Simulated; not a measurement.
Consider AlSi23HO48 (cell with a defect).

Input file:

```
crystal:
  lattice:
    - [9.8316, 0.0, 0.0]
    - [-4.9158, 8.51441536, 0.0]
    - [0.0, 0.0, 10.8182]
  atoms:
    - { symbol: Si, position: [0.26515, 0.0, 0.16666667] }
    - { symbol: Si, position: [0.0, 0.26515, 0.33333333] }
    - { symbol: Si, position: [0.23485, 0.23485, 0.0] }
    - { symbol: O, position: [0.0731, 0.2071, 0.4405] }
    - { symbol: O, position: [0.2929, 0.366, 0.10716667] }
    - { symbol: O, position: [0.134, 0.4269, 0.27383333] }
    - { symbol: O, position: [0.2071, 0.0731, 0.0595] }
    - { symbol: O, position: [0.366, 0.2929, 0.39283333] }
    - { symbol: O, position: [0.4269, 0.134, 0.22616667] }
    - { symbol: Si, position: [0.26515, 0.0, 0.66666667] }
    - { symbol: Si, position: [0.0, 0.26515, 0.83333333] }
    - { symbol: Si, position: [0.23485, 0.23485, 0.5] }
    - { symbol: O, position: [0.0731, 0.2071, 0.9405] }
    - { symbol: O, position: [0.2929, 0.366, 0.60716667] }
    - { symbol: O, position: [0.134, 0.4269, 0.77383333] }
    - { symbol: O, position: [0.2071, 0.0731, 0.5595] }
    - { symbol: O, position: [0.366, 0.2929, 0.89283333] }
    - { symbol: O, position: [0.4269, 0.134, 0.72616667] }
    - { symbol: Si, position: [0.26515, 0.5, 0.16666667] }
    - { symbol: Si, position: [0.0, 0.76515, 0.33333333] }
    - { symbol: Si, position: [0.23485, 0.73485, 0.0] }
    - { symbol: O, position: [0.0731, 0.7071, 0.4405] }
    - { symbol: O, position: [0.2929, 0.866, 0.10716667] }
    - { symbol: O, position: [0.134, 0.9269, 0.27383333] }
    - { symbol: O, position: [0.2071, 0.5731, 0.0595] }
    - { symbol: O, position: [0.366, 0.7929, 0.39283333] }
    - { symbol: O, position: [0.4269, 0.634, 0.22616667] }
    - { symbol: Al, position: [0.26515, 0.5, 0.66666667] }
    - { symbol: Si, position: [0.0, 0.76515, 0.83333333] }
    - { symbol: Si, position: [0.23485, 0.73485, 0.5] }
    - { symbol: O, position: [0.0731, 0.7071, 0.9405] }
    - { symbol: O, position: [0.2929, 0.866, 0.60716667] }
    - { symbol: O, position: [0.134, 0.9269, 0.77383333] }
    - { symbol: O, position: [0.2071, 0.5731, 0.5595] }
    - { symbol: O, position: [0.366, 0.7929, 0.89283333] }
    - { symbol: O, position: [0.4269, 0.634, 0.72616667] }
    - { symbol: Si, position: [0.76515, 0.0, 0.16666667] }
    - { symbol: Si, position: [0.5, 0.26515, 0.33333333] }
    - { symbol: Si, position: [0.73485, 0.23485, 0.0] }
    - { symbol: O, position: [0.5731, 0.2071, 0.4405] }
    - { symbol: O, position: [0.7929, 0.366, 0.10716667] }
    - { symbol: O, position: [0.634, 0.4269, 0.27383333] }
    - { symbol: O, position: [0.7071, 0.0731, 0.0595] }
    - { symbol: O, position: [0.866, 0.2929, 0.39283333] }
    - { symbol: O, position: [0.9269, 0.134, 0.22616667] }
    - { symbol: Si, position: [0.76515, 0.0, 0.66666667] }
    - { symbol: Si, position: [0.5, 0.26515, 0.83333333] }
    - { symbol: Si, position: [0.73485, 0.23485, 0.5] }
    - { symbol: O, position: [0.5731, 0.2071, 0.9405] }
    - { symbol: O, position: [0.7929, 0.366, 0.60716667] }
    - { symbol: O, position: [0.634, 0.4269, 0.77383333] }
    - { symbol: O, position: [0.7071, 0.0731, 0.5595] }
    - { symbol: O, position: [0.866, 0.2929, 0.89283333] }
    - { symbol: O, position: [0.9269, 0.134, 0.72616667] }
    - { symbol: Si, position: [0.76515, 0.5, 0.16666667] }
    - { symbol: Si, position: [0.5, 0.76515, 0.33333333] }
    - { symbol: Si, position: [0.73485, 0.73485, 0.0] }
    - { symbol: O, position: [0.5731, 0.7071, 0.4405] }
    - { symbol: O, position: [0.7929, 0.866, 0.10716667] }
    - { symbol: O, position: [0.634, 0.9269, 0.27383333] }
    - { symbol: O, position: [0.7071, 0.5731, 0.0595] }
    - { symbol: O, position: [0.866, 0.7929, 0.39283333] }
    - { symbol: O, position: [0.9269, 0.634, 0.22616667] }
    - { symbol: Si, position: [0.76515, 0.5, 0.66666667] }
    - { symbol: Si, position: [0.5, 0.76515, 0.83333333] }
    - { symbol: Si, position: [0.73485, 0.73485, 0.5] }
    - { symbol: O, position: [0.5731, 0.7071, 0.9405] }
    - { symbol: O, position: [0.7929, 0.866, 0.60716667] }
    - { symbol: O, position: [0.634, 0.9269, 0.77383333] }
    - { symbol: O, position: [0.7071, 0.5731, 0.5595] }
    - { symbol: O, position: [0.866, 0.7929, 0.89283333] }
    - { symbol: O, position: [0.9269, 0.634, 0.72616667] }
    - { symbol: H, position: [0.51379448, 0.63777284, 0.67895465] }
scf:
  occupations: { method: gaussian, width: 0.02 }
output:
  forces: true
  stress: false
  eigenvalues: true
  write_density: true
  write_potential: true
  elf: true
  volumetric_format: npy
kpoints:
  mp_grid: { grid: [1, 1, 1] }
hamiltonian:
  xc: pbe
  dispersion: d3bj
relax:
  f_tol: 0.01
  max_steps: 150
```

Command:

```sh
dft run input.yaml --threads 8 --pin off --max-ram 24576MiB --backend cpu --events-out ev --progress --plain --runs-dir out
```

The fields are those of the relaxed geometry.

The calculation used DFT PBE+D3(BJ), scalar-relativistic, plane waves, PAW.

What will maps of the valence pseudo-density and electron localisation function show?

Answer. Al–O (1.70 Å): ρ is about 0.85 e/Å³ halfway; the ELF peaks at about 0.85 in the valence shell of O, 0.7 Å from its nucleus, and is about 0.80 at the midpoint.
Si–O (1.63 Å): the density is about 1.2 e/Å³ at the midpoint; the ELF peaks at about 0.85 between the atoms; a shared but strongly polarised pair.

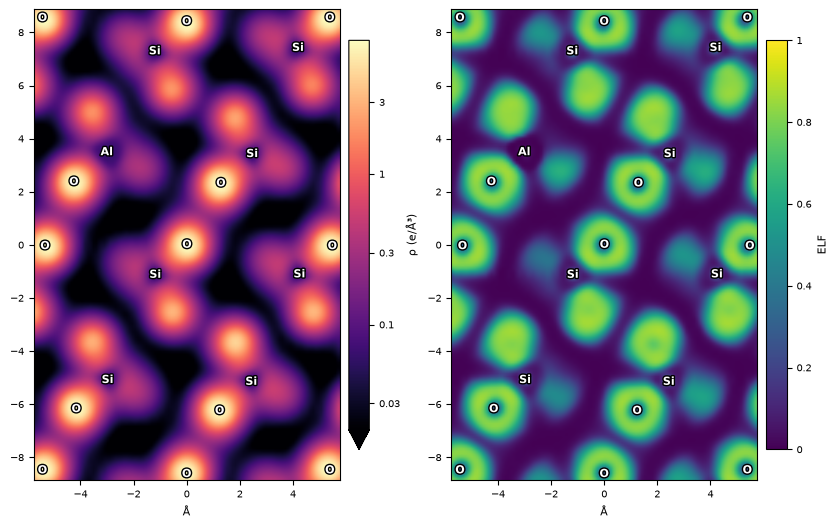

Computed valence pseudo-density and electron localisation function on the (110) plane of the calculation cell, in this order. Atoms just off the plane (O, 0.4 Å away and Si, 0.9 Å away) can leave unmarked features too.

Core electrons are frozen (PAW), and the valence fields are smoothed inside the atomic spheres.

Timing: the PBE+D3(BJ) relaxation behind this (73 atoms in its input) took 8.9 min of wall time on 8 threads of AMD EPYC (Zen 3), with a peak memory of 1.1 GiB. The host was shared, and the program was a development build.
